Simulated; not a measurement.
Single-point calculation, with input and output: Al$_{4}$O

System: Al$_{4}$O (slab, 5 atoms in the cell).
Method: DFT, PBEsol, plane waves, PAW, no spin polarisation.

The structure derives from an entry of the Crystallography Open Database. Figures and captions count atoms from 1; the log counts them from 0 in places.

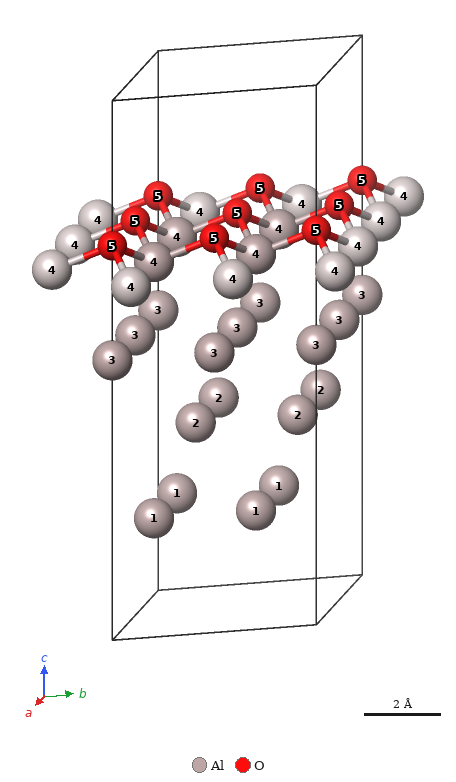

Fig. 1: The input geometry (ball-and-stick view of the 2 × 2 repeat of the cell, with the vacuum cut short, seen slightly off an axis; neighbours outside the cell are drawn fainter; atoms are numbered from 1 in the order of the input).

The input:
```yaml
crystal:
  lattice:
    - [2.839427007, 0.0, 0.0]
    - [-1.4197135035, 2.4590159203, 0.0]
    - [0.0, 0.0, 25.955147329]
  atoms:
    - { symbol: Al, position: [0.6666666667, 0.3333333333, 0.3274880274] }
    - { symbol: Al, position: [0.3333333333, 0.6666666667, 0.4168106736] }
    - { symbol: Al, position: [0.0, 0.0, 0.5052831312] }
    - { symbol: Al, position: [0.6666666667, 0.3333333333, 0.597399587] }
    - { symbol: O, position: [0.0, 0.0, 0.6258628764] }
  symmetry: { detect: false }
basis:
  ecutwfc: 420
kpoints:
  mp_grid: { grid: [12, 12, 1] }
hamiltonian:
  xc: pbesol
scf:
  occupations: { method: gaussian, width: 0.1 }
output:
  forces: true
  eigenvalues: true
efield:
  axis: 3
  dipole_correction: true
  ramp_width: 0.04
```

Hardware: 1 thread of Arm Neoverse V1, 24 GiB of memory available, shared host.

Launched with:
```bash
dft run input.yaml --threads 1 --pin off --max-ram 2560MiB --backend cpu --events-out ev --progress --plain --runs-dir out
```

The program's output:
```
Engine: dft, aarch64-unknown-linux-gnu
Pseudopotentials: kind: paw
Pseudopotential: Al, paw, valence charge 3, recommended cutoff 420 eV (normal), Al.paw
Pseudopotential: O, paw, valence charge 6, recommended cutoff 420 eV (normal), O.paw
Functional definition: PBEsol
  exchange = pbesol_x
  correlation = pbesol_c
Crystal: 5 atoms, lattice volume = 181.224 Å³
Basis set: ecut = 420 eV, 3567 PW (Γ), exchange–correlation on 40×40×360 points (8 copies of the dense FFT grid, shifted against one another)
Bands: 14, of which v1, the nominal top of the filled ones, is band 9 counted from 1 (8 counted from 0)
Symmetry: 1 space group operations
k-points: 74 of 144 (time reversal used)
Non-local potential: Al, projectors of the file, l = 0: 2, l = 1: 2, l = 2: 1
Non-local potential: O, projectors of the file, l = 0: 2, l = 1: 2, l = 2: 1
PAW form: soft (Blöchl's): semilocal exchange-correlation on the pseudo side does not see the compensation charge
PAW frozen core: Al, regenerated for the run's functional, and the local potential with it (the file was generated under x = pbe(κ = 0.804, μ = 0.2195149727645171), c = pbe(β = 0.06672455060314922))
PAW frozen core: O, regenerated for the run's functional, and the local potential with it (the file was generated under x = pbe(κ = 0.804, μ = 0.2195149727645171), c = pbe(β = 0.06672455060314922))
PAW one-centre angular grid: Al, 110 points (default); XC on 64 Gauss nodes
PAW one-centre angular grid: O, 110 points (default); XC on 64 Gauss nodes
Initial density: superposition of atomic densities (neutral atoms: chi_scale 0, normalization atom), corrected by the library's trained network
Initial wavefunctions: pseudopotential atomic-orbital guess
Functional: x = pbesol(κ = 0.804, μ = 0.12345679012345678), c = pbesol(β = 0.046)
SCF iter   1: F=—  HF=-2660.280510 eV  |F-HF|=—  |Δ(HF+E_count)|=         —  Δρ=7.38e-3  dr2=2.36e-1  ethr=1.77e-3  p=-0.037 e·Å  D=-3.68e-2 V/Å  ΔV_dip=0.95 eV  dr2_dipole=3.20e-2  V_vac-E_F(+/−)=4.97/4.01 eV  ⟨swp⟩=8.4  Hψ=8552  notcnv=0
efield: sawtooth ramp at fractional position 0.9567 (placed from the atoms, in the widest stretch of the axis that holds none; the zero of the levels goes with the place), width 0.0400; the density the first Hamiltonian is built on has a dipole p = -0.037 e·Å; the dipole correction subtracts the counter field D = -3.68e-2 V/Å, which shifts the + side's vacuum level by +0.95 eV against the − side's; the planar-averaged density in the ramp window peaks in size at 4.7e-6 e/Å³
preconditioner: auto → LDOS  [insulator: Δε(μ)=0.110 eV  Ē_g=7.839 eV  σ=0.100 eV  W_gap=0.55  n_scr=14 (ndim 8)  ℏωp=11.0 eV  f_vac=0.546  D(μ)=1.62/eV (n_scr^D=10)  ε∞_Penn≈3.0  β→1.0]
SCF iter   2: F=—  HF=-2660.265063 eV  |F-HF|=—  |Δ(HF+E_count)|=   1.54e-2  Δρ=5.56e-3  dr2=4.14e-2  ethr=1.31e-3  p=-0.031 e·Å  D=-3.08e-2 V/Å  ΔV_dip=0.80 eV  dr2_dipole=8.78e-4  V_vac-E_F(+/−)=4.89/4.09 eV  ⟨swp⟩=2.1  Hψ=2494  notcnv=0  defer=43
SCF iter   3: F=—  HF=-2660.254995 eV  |F-HF|=—  |Δ(HF+E_count)|=   1.01e-2  Δρ=1.67e-3  dr2=4.05e-3  ethr=2.30e-4  p=-0.027 e·Å  D=-2.65e-2 V/Å  ΔV_dip=0.69 eV  dr2_dipole=4.85e-6  V_vac-E_F(+/−)=4.79/4.10 eV  ⟨swp⟩=2.1  Hψ=1968  notcnv=0  defer=43
SCF iter   4: F=—  HF=-2660.253999 eV  |F-HF|=—  |Δ(HF+E_count)|=   9.97e-4  Δρ=1.62e-4  dr2=1.47e-4  ethr=2.25e-5  p=-0.027 e·Å  D=-2.66e-2 V/Å  ΔV_dip=0.69 eV  dr2_dipole=2.28e-7  V_vac-E_F(+/−)=4.80/4.11 eV  ⟨swp⟩=3.0  Hψ=1883  notcnv=0  defer=43
SCF iter   5: F=—  HF=-2660.254014 eV  |F-HF|=—  |Δ(HF+E_count)|=   1.52e-5  Δρ=5.51e-5  dr2=5.79e-6  ethr=8.17e-7  p=-0.026 e·Å  D=-2.62e-2 V/Å  ΔV_dip=0.68 eV  dr2_dipole=5.62e-10  V_vac-E_F(+/−)=4.79/4.11 eV  ⟨swp⟩=2.1  Hψ=1414  notcnv=0  defer=43
SCF iter   6: F=—  HF=-2660.254076 eV  |F-HF|=—  |Δ(HF+E_count)|=   6.23e-5  Δρ=8.76e-6  dr2=3.14e-7  ethr=3.22e-8  p=-0.026 e·Å  D=-2.60e-2 V/Å  ΔV_dip=0.67 eV  dr2_dipole=1.08e-8  V_vac-E_F(+/−)=4.79/4.12 eV  ⟨swp⟩=2.3  Hψ=1705  notcnv=0  defer=43
SCF iter   7: F=-2660.254077 eV  HF=-2660.254077 eV  |F-HF|=5.89e-9  |Δ(HF+E_count)|=   2.81e-7  Δρ=2.41e-6  dr2=3.29e-8  ethr=5.56e-10  p=-0.026 e·Å  D=-2.60e-2 V/Å  ΔV_dip=0.67 eV  dr2_dipole=8.64e-10  V_vac-E_F(+/−)=4.79/4.12 eV  ⟨swp⟩=10.7  Hψ=6304  notcnv=0
SCF 1 converged in 7 iterations: F = -2660.254077 eV  dr2 = 3.29e-8
  greatest PAW one-centre occupation: 0.867 electrons in one spin orbital (limit 2), on the O atom at site 4 (counted from 0), in its partial waves of l = 0
SCF converged after 7 iterations
Free energy (F): -2660.254077 eV
Harris-Foulkes:  -2660.254077 eV  (|F-HF|=5.89e-9)
Internal energy: -2660.247288 eV  (E = F + TS)
E sigma→0 (E₀):  -2660.250682 eV
Entropy (-TS):   -0.006789 eV (-1.358 meV/atom)
Fermi energy:    0.554039 eV
Dipole field:    D = -0.026016 V/Å  (p = -0.026055 e·Å, saw-weighted, corrected)
Work function:   Φ+ = 4.7919 eV   Φ− = 4.1167 eV
Levels:          The Fermi level and band energies are counted from a zero that moves with the ramp; work functions are not
--- Per-component energies (eV) ---
  E_band       = -112.526653
  E_kinetic    = 271.051021
  E_local      = -7363.145417  (includes V_loc(G=0)·N_el)
  E_nonlocal   = 90.008053
  E_hartree    = 3575.479958
  E_xc         = -231.100469
  E_vxc        = -210.882620  (∫ρ·V_xc dr)
  E_paw        = -1971.967485  (= ΣΔE_a)
  E_vpaw       = -51.000498  (= ΣTr[D̂ρ^β])
  E_aug_tail   = 0.002470  (compensation charges beyond the density's cutoff)
  E_efield     = 0.000339  (sawtooth field / dipole correction)
  E_vefield    = 0.484124  (∫n·V_field dr)
  E_ewald      = 2969.312397
  E_core_change = 0.111844  (= ΣΔE_core)
  E_smearing   = -0.006789  (= −TS)
  E_closure    = -0.000000  (closes the sum)
  Σ components = -2660.254077   (vs F -2660.254077, Δ=0.00e0)
--- Forces (eV/Å), atoms counted from 1 ---
  atom   1  Al    -0.00000001    -0.00000002    -0.04876475
  atom   2  Al    -0.00000002    -0.00000003     0.04785317
  atom   3  Al     0.00000002    -0.00000000    -0.00127300
  atom   4  Al     0.00000005     0.00000212     0.00501489
  atom   5  O     -0.00000026    -0.00000197    -0.00285119
  max |Σ_I F_I| component: 2.09e-5 eV/Å
--- Band table (eV; the first three rows and the last of 74) ---
  k-point 0: bands = ["-20.9955", "-10.2970", "-9.0711", "-7.3936", "-5.3543", "-4.4126", "-4.4126", "-3.1031", "-0.1161", "2.6839", "4.2771", "5.0110", "5.2288", "6.1553"]
  k-point 1: bands = ["-20.9287", "-10.1300", "-8.9145", "-7.2558", "-5.2262", "-4.7770", "-4.4688", "-2.9463", "0.0647", "2.8974", "4.4736", "5.1677", "5.4036", "6.3410"]
  k-point 2: bands = ["-20.7402", "-9.6318", "-8.4548", "-6.8668", "-5.6027", "-4.8362", "-4.6177", "-2.5295", "0.5420", "3.4316", "5.0006", "5.5928", "5.7819", "6.0898"]
  k-point 73: bands = ["-19.8493", "-8.5975", "-5.2691", "-5.1728", "-4.3091", "-4.1722", "-3.1148", "-2.5165", "-0.6583", "-0.5610", "1.6316", "2.1378", "4.4365", "5.3028"]
```

Summary:

| quantity | value |
| --- | --- |
| outcome | converged |
| electrons treated | 18 |
| free energy | −2660.2541 eV |
| Fermi energy | 0.554 eV |
| gap on the k-point mesh | none (metallic) |
| largest force (length of the vector) | 0.049 eV/Å |
| wall time | 16 s |
| peak memory | 0.45 GiB |

Settings chosen away from the usual ones: crystal.symmetry set to {"detect": false}.
